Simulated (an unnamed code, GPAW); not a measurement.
# Accuracy in the optics of SnBr2 (model structure)

Settings are changed, step by step, from a base run on SnBr2 (model structure). The structure is a model built here, which may or may not match a known phase. The cell is first relaxed with the unnamed code.

Calculated with GPAW 26.7.0; DFT, LDA, plane-wave PAW (GPAW data sets), scalar-relativistic, RPA, optical limit.

**1. The starting structure**

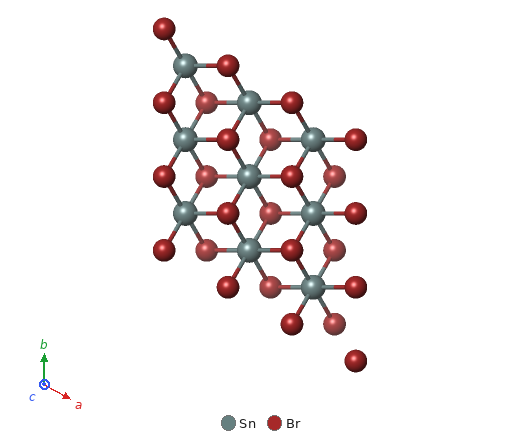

Start, viewed from above; tin teal, bromine red. 3×3×1 cells are drawn. Bonds to atoms that aren't drawn are left out. Some periodic images of atoms are drawn too.

The cell holds 3 atoms: 1 Sn and 2 Br. Cell: a = 3.458 Å, b = 3.458 Å, c = 29.985 Å, α = 90.0°, β = 90.0°, γ = 120.0°. All Ti replaced by Sn in a single layer of TiBr2. Vacuum lies along c. The height across the vacuum is the one that the program set for its solve, not the one typed.

**2. Relaxation**

The structure was built or cut out here, so it is relaxed before any spectrum is computed.

This step: DFT, LDA, plane-wave PAW, default files, scalar-relativistic, relaxation (unnamed code).

The input, input.yaml:

```yaml
crystal:
  lattice:
    - [3.4575297512, 2.9e-09, 0.0]
    - [-1.7287648781, 2.9943085975, 0.0]
    - [0.0, 0.0, 19.246]
  atoms:
    - { symbol: Sn, position: [0.3333333333, 0.6666666667, 0.5] }
    - { symbol: Br, position: [0.0, 0.0, 0.58034465] }
    - { symbol: Br, position: [0.6666666667, 0.3333333333, 0.41965535] }
  periodic: [true, true, false]
kpoints:
  mp_grid: { grid: [7, 7, 1] }
scf:
  occupations: { method: fermi_dirac, width: 0.05 }
hamiltonian:
  xc: lda
output:
  forces: true
  stress: true
relax:
  f_tol: 0.02
  max_steps: 50
  cell: {}
```

Launch:

```sh
$ dft run input.yaml --threads 1 --pin off --max-ram 4096MiB --backend cpu --events-out ev --progress --plain --runs-dir out
```

Numbers of over 12 decimals in the logs are rounded to 6 here.

Output:

```text
[...]
F+E_penalty+E_count = -11269.21096993 eV   max|allowed force component| = 5.075e-3 eV/Å   (the final SCF, on the basis selected at the relaxed cell)
  cell:  # Å, volume = 458.2560 Å³
    - [4.200828, 3.5153925573602297e-9, 0]
    - [-2.100414, 3.638024, 0]
    - [0, 0, 29.9852525356]
  atoms:
    - { symbol: Sn, position: [0.333333, 0.666667, 0.320924] }
    - { symbol: Br, position: [-1.3313129651984091e-18, 0, 0.376642] }
    - { symbol: Br, position: [0.666667, 0.333333, 0.265207] }
[key lines of the parts left out:]
SCF converged after 6 iterations
Free energy (F): -11269.210970 eV
Fermi energy:    -5.417606 eV
P = ½ c Tr σ = 0.0171 N/m
```

The job ended after 34 s (1 thread of Arm Neoverse V1, shared host; peak memory 0.52 GiB).

With the open boundary the program solves in a cell lengthened to 30.0 Å along the normal; volumes below are of that cell.

Relaxation path:

```csv
step,energy less that of the first step (eV),largest force component (eV/Å),volume (Å³)
1,0.0000,5.4557,310.43
2,-2.0354,2.7930,320.29
3,-3.1037,0.7618,348.94
4,-3.4053,0.1889,381.77
5,-3.5283,0.0496,416.14
6,-3.5466,0.0711,436.82
7,-3.5474,0.0343,437.25
8,-3.5477,0.0016,437.35
9*,-3.5864,0.0050,437.35
10,-3.5968,0.0032,450.95
11,-3.5984,0.0049,458.26
12*,-3.5991,0.0051,458.26
```

Relaxation steps marked * repeat the geometry before them on a plane-wave basis chosen anew for their cell, so energy and pressure can jump there.

Forces are held to the 12 operations that the run works with; a distortion that breaks them can't arise in this run.

```csv
cell as run,before,after,change
a (Å),3.458,4.201,+21.5 %
b (Å),3.458,4.201,+21.5 %
```

The atoms that moved most (Å, along periodic axes as changes of fractional coordinates times the final cell, across vacuum about the mean position):

```csv
atom,dx,dy,dz,length
Br2,0.000,0.000,0.124,0.124
Br3,0.000,0.000,-0.124,0.124
```

The relaxed structure:

```
Sn Br
1.0
     4.20083    0.00000    0.00000
    -2.10041    3.63802    0.00000
     0.00000    0.00000   29.98525
Sn Br
1 2
Direct
  0.33333 0.66667 0.32092
  0.00000 0.00000 0.37664
  0.66667 0.33333 0.26521
```

The relaxation ends with a largest force component of 0.0051 eV/Å.

**3. Ground state**

The self-consistent density comes first; it also tells whether there is a gap, which decides the occupations and the need for a Drude term.

This step: DFT, LDA, plane-wave PAW (GPAW data sets), scalar-relativistic, ground state (GPAW 26.7.0).

The cell differs from the one that the last finished run ended in (c 29.985 → 19.246 Å).

The input, gs.py:

```python
from ase import Atoms
from ase.dft.bandgap import bandgap
from gpaw import GPAW, PW, FermiDirac

atoms = Atoms(['Sn', 'Br', 'Br'],
              cell=[[4.200828252686, 0.000000003511, 0.000000000000],
                    [-2.100414129384, 3.638023982006, 0.000000000000],
                    [0.000000000000, 0.000000000000, 19.246000000000]],
              scaled_positions=[[0.333333333333, 0.666666666667, 0.500000000000],
                                [1.000000000000, 1.000000000000, 0.586807389200],
                                [0.666666666667, 0.333333333333, 0.413192610800]],
              pbc=[True, True, False])
atoms.calc = GPAW(mode=PW(450), xc='LDA', kpts={'size': (6, 6, 1), 'gamma': True},
                  occupations=FermiDirac(0.05), maxiter=150, txt='gs.txt')
print('energy (eV)', atoms.get_potential_energy())
print('Fermi level (eV)', atoms.calc.get_fermi_level())
print('valence electrons', atoms.calc.get_number_of_electrons())
print('gap (eV)', bandgap(atoms.calc, output=None)[0])
print('direct gap (eV)', bandgap(atoms.calc, direct=True, output=None)[0])
atoms.calc.write('gs.gpw')
```

Launch:

```sh
$ OMP_NUM_THREADS=1 python gs.py
```

Output:

```text
__  _  _
 | _ |_)|_||  |
 |__||  | ||/\| - 26.7.0

Versions:
  Python: 3.12.14
  ASE:    3.29.0
  Numpy:  2.5.5
  Scipy:  1.18.1
  Libxc:  7.0.0

Input parameters:
  mode=PW(ecut=450.000000),
  kpts=MonkhorstPack(size=(6, 6, 1), gamma=True),
  maxiter=150,
  occupations=Occupations(name='fermi-dirac', width=0.05, fixmagmom=False),
  xc=XC(name='LDA')

Diagonalizing LCAO Hamiltonian
Converting LCAO to pw mode

[...]
|         15 |         0.011 |     0.000 |
|         16 |         0.011 |     0.000 |

Gap: 2.016 eV
Transition (v -> c):
  (s=0, k=2, n=13, [0.33, -0.17, 0.00]) -> (s=0, k=0, n=14, [0.00, 0.00, 0.00])
Direct/indirect transitions are different
Direct gap: 2.526 eV
Transition at: (s=0, k=0, n=13, [0.00, 0.00, 0.00])
vacuum-level: 2.814  # V

--- standard output ---
energy (eV) -10.905741
Fermi level (eV) -2.619205
valence electrons 28.0
gap (eV) 2.015999
direct gap (eV) 2.526068
[key lines of the parts left out:]
Converged in 8 steps
Free energy:     -10.905741
dipole moment: (7.217497, 15.098907, -0.000018)  # |e|*Ang
```

This step gave:

| Item | Value |
| --- | --- |
| energy | -10.91 eV |
| Fermi energy | -2.619 eV |
| gap on the k-mesh | 2.016 eV |
| direct gap on the mesh | 2.526 eV |
| electrons | 28 |

There is a gap, 2.02 eV on this mesh (points off the mesh can give less), so no carriers' term is needed.

**4. Bands for the response**

The response needs many more empty bands than the density does.

This step: DFT, LDA, plane-wave PAW (GPAW data sets), scalar-relativistic, bands at fixed density (GPAW 26.7.0).

The input, nscf.py:

```python
from ase.dft.bandgap import bandgap
from gpaw import GPAW, FermiDirac

calc = GPAW('gs.gpw').fixed_density(kpts={'size': (18, 18, 1), 'gamma': True}, nbands=64, convergence={'bands': 58},
                                    occupations=FermiDirac(0.001), txt='nscf.txt')
print('gap (eV)', bandgap(calc, output=None)[0])
print('direct gap (eV)', bandgap(calc, direct=True, output=None)[0])
print('top band over the Fermi level (eV)', min(calc.get_eigenvalues(kpt=k)[57] for k in range(len(calc.get_ibz_k_points()))) - calc.get_fermi_level())
calc.write('full.gpw', mode='all')
```

Launch:

```sh
$ OMP_NUM_THREADS=1 python nscf.py
```

Output:

```text
Diagonalizing LCAO Hamiltonian
Converting LCAO to pw mode
convergence criteria:
- Maximum integral of absolute [eigenst]ate change: 4e-08 eV^2 / valence electron
maximum number of iterations: 150

SCF iterations
|iter     |      energy | eigst |  dens |
|iter:   1||             | +3.58 |       |
|iter:   2||             | +2.17 |       |
|iter:   3||             | +1.22 |       |
[...]
|iter:  13||             | -6.68 |       |
|iter:  14||             | -7.12 |       |
|iter:  15||             | -7.54c|       |
SCF steps: 15
  __  _  _
 | _ |_)|_||  |
 |__||  | ||/\| - 26.7.0

Versions:
  Python: 3.12.14
  ASE:    3.29.0
  Numpy:  2.5.5
  Scipy:  1.18.1
  Libxc:  7.0.0

Input parameters:
  mode=PW(ecut=450.000000),
  convergence={'bands': 58},
  gpts=array([21, 21, 96]),
  kpts=MonkhorstPack(size=(18, 18, 1), gamma=True),
  maxiter=150,
  nbands=64,
  occupations=Occupations(name='fermi-dirac', width=0.001, fixmagmom=False),
  parallel={},
  xc=XC(name='LDA')

--- standard output ---
gap (eV) 2.015999
direct gap (eV) 2.526068
top band over the Fermi level (eV) 17.500298
```

**5. Dielectric function, RPA**

Local fields let the induced charge screen the field inside the cell, which as a rule lowers ε, most along directions where the density is uneven.

This step: DFT, LDA, plane-wave PAW (GPAW data sets), scalar-relativistic, RPA, optical limit (GPAW 26.7.0).

The input, df.py:

```python
from gpaw.response.df import DielectricFunction

df = DielectricFunction('full.gpw', frequencies={'type': 'nonlinear', 'domega0': 0.03, 'omega2': 8},
                        ecut=50,
                        eta=0.1,
                        nbands=58,
                        truncation='2D',
                        txt='df.txt')
for direction in ['x', 'z']:
    df.get_polarizability(xc='RPA', direction=direction, filename=f'df_{direction}.csv')
```

Launch:

```sh
$ OMP_NUM_THREADS=1 python df.py
```

Output:

```text
Using integrator: PointIntegrator
NonLinearFrequencyDescriptor(from 0.000 to 40.815 eV, 438 points)
Nonperiodic BCs:  [False False  True]
Using integrator: PointIntegrator
NonLinearFrequencyDescriptor(from 0.000 to 40.815 eV, 438 points)
Nonperiodic BCs:  [False False  True]

Calculating chi0 body with:
    Ground state adapter containing:
    Number of spins: 1
    Number of kpoints: 324
    Number of irreducible kpoints: 37
    Number of completely occupied states: 14
    Number of partially occupied states: 14

    Linear response parametrization:
    q_c: [0.0, 0.0, 0.0]
[...]
Calculating chi0 optical extensions with:
    Ground state adapter containing:
    Number of spins: 1
    Number of kpoints: 324
    Number of irreducible kpoints: 37
    Number of completely occupied states: 14
    Number of partially occupied states: 14

    Linear response parametrization:
    Number of frequency points: 438
    Planewave cutoff: 50.0
    Number of bands: 58
    Number of planewaves: 257
    Broadening (eta): 0.1
Integrating chi0 head and wings.

Symmetries of q_c:
    Direct symmetries (Uq -> q): 6
    Indirect symmetries (TUq -> q): 6
In total 12 allowed symmetries.

37 groups of equivalent kpoints. 88.580247% reduction.

Integral kind: spectral function wings
```

Numbers from this step:

```
static polarisability along x : 2.361 Å
strongest absorbance peak     : 4.653 eV
peak absorbance               : 17.97 %
```

The absorbance of the free sheet, E ∥ x has structure finer than the step of the table below, so its rows give means over 1 eV, whole bins alone (the curve runs from 0 to 17.5 eV). Peaks (eV: height): 4.7: 18.0, 6.3: 11.2, 9.7: 7.26.

Values under the direct gap are tails of Lorentzian lines. The absorbance of the free sheet, E ∥ x by photon energy; means over each step:

```csv
photon energy (eV),"absorbance of the free sheet, E ∥ x (%)"
1,0.0165
2,0.108
3,1.69
4,10.1
5,12.4
6,9.30
7,4.96
8,3.34
9,6.22
10,5.98
11,5.11
12,5.41
13,4.02
14,3.77
15,3.31
16,2.95
```

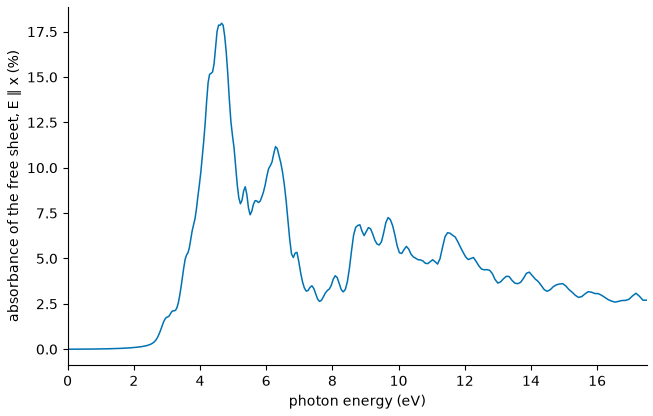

Absorbance of the free sheet, E ∥ x, plotted against photon energy.

**6. Scissors of 0.5 eV**

A scissors shift moves all empty bands up rigidly, as a cheap stand-in for the quasiparticle correction.

df.py, as its differences from that of step 5:

```diff
@@ -7,4 +7,5 @@
                         truncation='2D',
+                        eshift=0.5,
                         txt='df.txt')
-for direction in ['x', 'z']:
+for direction in ['x']:
     df.get_polarizability(xc='RPA', direction=direction, filename=f'df_{direction}.csv')
```

Launch:

```sh
$ OMP_NUM_THREADS=1 python df.py
```

Output:

```text
Using integrator: PointIntegrator
NonLinearFrequencyDescriptor(from 0.000 to 40.815 eV, 438 points)
Nonperiodic BCs:  [False False  True]
Using integrator: PointIntegrator
NonLinearFrequencyDescriptor(from 0.000 to 40.815 eV, 438 points)
Nonperiodic BCs:  [False False  True]

Calculating chi0 body with:
    Ground state adapter containing:
    Number of spins: 1
    Number of kpoints: 324
    Number of irreducible kpoints: 37
    Number of completely occupied states: 14
    Number of partially occupied states: 14

    Linear response parametrization:
    q_c: [0.0, 0.0, 0.0]
[...]
Calculating chi0 optical extensions with:
    Ground state adapter containing:
    Number of spins: 1
    Number of kpoints: 324
    Number of irreducible kpoints: 37
    Number of completely occupied states: 14
    Number of partially occupied states: 14

    Linear response parametrization:
    Number of frequency points: 438
    Planewave cutoff: 50.0
    Number of bands: 58
    Number of planewaves: 257
    Broadening (eta): 0.1
Integrating chi0 head and wings.

Symmetries of q_c:
    Direct symmetries (Uq -> q): 6
    Indirect symmetries (TUq -> q): 6
In total 12 allowed symmetries.

37 groups of equivalent kpoints. 88.580247% reduction.

Integral kind: spectral function wings
```

Numbers from this step:

```
static polarisability along x : 2.164 Å
strongest absorbance peak     : 5.088 eV
peak absorbance               : 19.57 %
```

The absorbance of the free sheet has structure finer than the step of the table below, so its rows give means over 1 eV, whole bins alone (the curve runs from 0 to 17.5 eV). Peaks (eV: height): base run 4.7: 18.0, 6.3: 11.2, 9.7: 7.26; scissors of 0.5 eV 5.1: 19.6, 6.8: 11.9, 10.2: 7.58.

The runs together. Table of absorbance of the free sheet by photon energy; means over each step:

```csv
photon energy (eV),base run (%),scissors of 0.5 eV (%)
1,0.0165,0.0114
2,0.108,0.0609
3,1.69,0.628
4,10.1,5.09
5,12.4,16.3
6,9.30,9.28
7,4.96,9.02
8,3.34,3.50
9,6.22,5.22
10,5.98,6.75
11,5.11,5.37
12,5.41,5.93
13,4.02,4.75
14,3.77,4.04
15,3.31,3.70
16,2.95,3.23
```

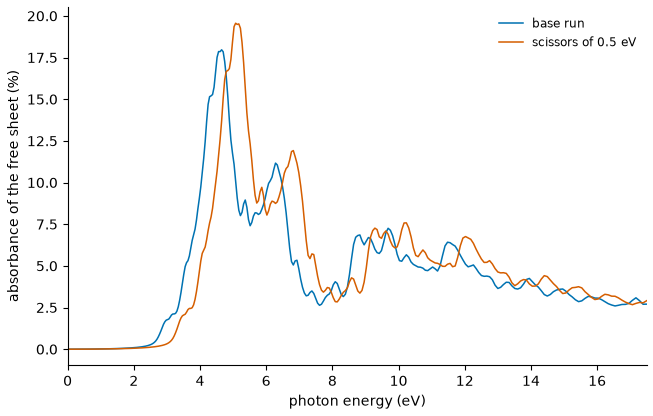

Absorbance of the free sheet against photon energy.

The static polarisability goes from 2.36 to 2.16 Å and the strongest peak goes from 4.65 to 5.09 eV.

**7. Local-field cutoff, 100 eV**

The size of the dielectric matrix is changed.

The input, df.py:

```python
from gpaw.response.df import DielectricFunction

df = DielectricFunction('full.gpw', frequencies={'type': 'nonlinear', 'domega0': 0.03, 'omega2': 8},
                        ecut=100,
                        eta=0.1,
                        nbands=58,
                        truncation='2D',
                        txt='df.txt')
for direction in ['z']:
    df.get_polarizability(xc='RPA', direction=direction, filename=f'df_{direction}.csv')
```

Launch:

```sh
$ OMP_NUM_THREADS=1 python df.py
```

Output:

```text
Using integrator: PointIntegrator
NonLinearFrequencyDescriptor(from 0.000 to 40.815 eV, 438 points)
Nonperiodic BCs:  [False False  True]
Using integrator: PointIntegrator
NonLinearFrequencyDescriptor(from 0.000 to 40.815 eV, 438 points)
Nonperiodic BCs:  [False False  True]

Calculating chi0 body with:
    Ground state adapter containing:
    Number of spins: 1
    Number of kpoints: 324
    Number of irreducible kpoints: 37
    Number of completely occupied states: 14
    Number of partially occupied states: 14

    Linear response parametrization:
    q_c: [0.0, 0.0, 0.0]
[...]
Calculating chi0 optical extensions with:
    Ground state adapter containing:
    Number of spins: 1
    Number of kpoints: 324
    Number of irreducible kpoints: 37
    Number of completely occupied states: 14
    Number of partially occupied states: 14

    Linear response parametrization:
    Number of frequency points: 438
    Planewave cutoff: 100.0
    Number of bands: 58
    Number of planewaves: 673
    Broadening (eta): 0.1
Integrating chi0 head and wings.

Symmetries of q_c:
    Direct symmetries (Uq -> q): 6
    Indirect symmetries (TUq -> q): 6
In total 12 allowed symmetries.

37 groups of equivalent kpoints. 88.580247% reduction.

Integral kind: spectral function wings
```

The Im polarisability per area has structure finer than the step of the table below, so its rows give means over 1 eV, whole bins alone (the curve runs from 0 to 17.5 eV). Peaks (eV: height): base run 8.2: 0.405, 11.5: 0.396, 14.6: 0.601, 16.9: 0.889; local-field cutoff, 100 eV 8.2: 0.401, 11.5: 0.396, 14.6: 0.601, 16.9: 0.882.

The runs together. Table of Im polarisability per area by photon energy; means over each step:

```csv
photon energy (eV),base run (Å),"local-field cutoff, 100 eV (Å)"
1,4.4e-4,4.4e-4
2,0.00138,0.00136
3,0.00775,0.00750
4,0.00702,0.00680
5,0.0192,0.0185
6,0.0347,0.0344
7,0.0318,0.0315
8,0.215,0.210
9,0.194,0.196
10,0.149,0.150
11,0.231,0.231
12,0.234,0.235
13,0.386,0.386
14,0.552,0.551
15,0.506,0.504
16,0.690,0.686
```

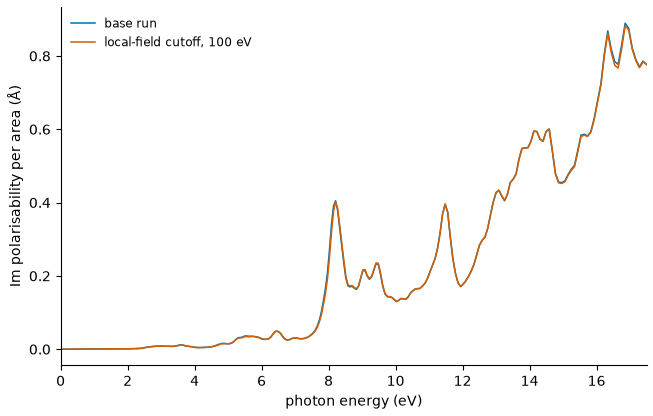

Im polarisability per area, plotted against photon energy.

**8. Broadening, 0.5 eV**

Only the lines' width or shape changes, not the transitions.

The input, df.py:

```python
from gpaw.response.df import DielectricFunction

df = DielectricFunction('full.gpw', frequencies={'type': 'nonlinear', 'domega0': 0.03, 'omega2': 8},
                        ecut=50,
                        eta=0.5,
                        nbands=58,
                        truncation='2D',
                        txt='df.txt')
for direction in ['x']:
    df.get_polarizability(xc='RPA', direction=direction, filename=f'df_{direction}.csv')
```

Launch:

```sh
$ OMP_NUM_THREADS=1 python df.py
```

Output:

```text
Using integrator: PointIntegrator
NonLinearFrequencyDescriptor(from 0.000 to 40.815 eV, 438 points)
Nonperiodic BCs:  [False False  True]
Using integrator: PointIntegrator
NonLinearFrequencyDescriptor(from 0.000 to 40.815 eV, 438 points)
Nonperiodic BCs:  [False False  True]

Calculating chi0 body with:
    Ground state adapter containing:
    Number of spins: 1
    Number of kpoints: 324
    Number of irreducible kpoints: 37
    Number of completely occupied states: 14
    Number of partially occupied states: 14

    Linear response parametrization:
    q_c: [0.0, 0.0, 0.0]
[...]
Calculating chi0 optical extensions with:
    Ground state adapter containing:
    Number of spins: 1
    Number of kpoints: 324
    Number of irreducible kpoints: 37
    Number of completely occupied states: 14
    Number of partially occupied states: 14

    Linear response parametrization:
    Number of frequency points: 438
    Planewave cutoff: 50.0
    Number of bands: 58
    Number of planewaves: 257
    Broadening (eta): 0.5
Integrating chi0 head and wings.

Symmetries of q_c:
    Direct symmetries (Uq -> q): 6
    Indirect symmetries (TUq -> q): 6
In total 12 allowed symmetries.

37 groups of equivalent kpoints. 88.580247% reduction.

Integral kind: spectral function wings
```

Read-outs, printed or worked out from the files:

| Quantity | Value |
| --- | --- |
| static polarisability along x | 2.338 Å |
| strongest absorbance peak | 4.649 eV |
| peak absorbance | 11.62 % |

[end of part 1 of 2]

[Machine, clock and banner lines and Python warnings are left out of the logs.]

[Logs are printed without paths, hosts, clocks, repeated set-up lines and the standing remarks that a program may print on its own settings, such as how far it seeks lower states.]

[Hosts, paths, dates, database ids (printed as entryN), source tags and the programs' standing remarks are cut or masked in the printed files.]
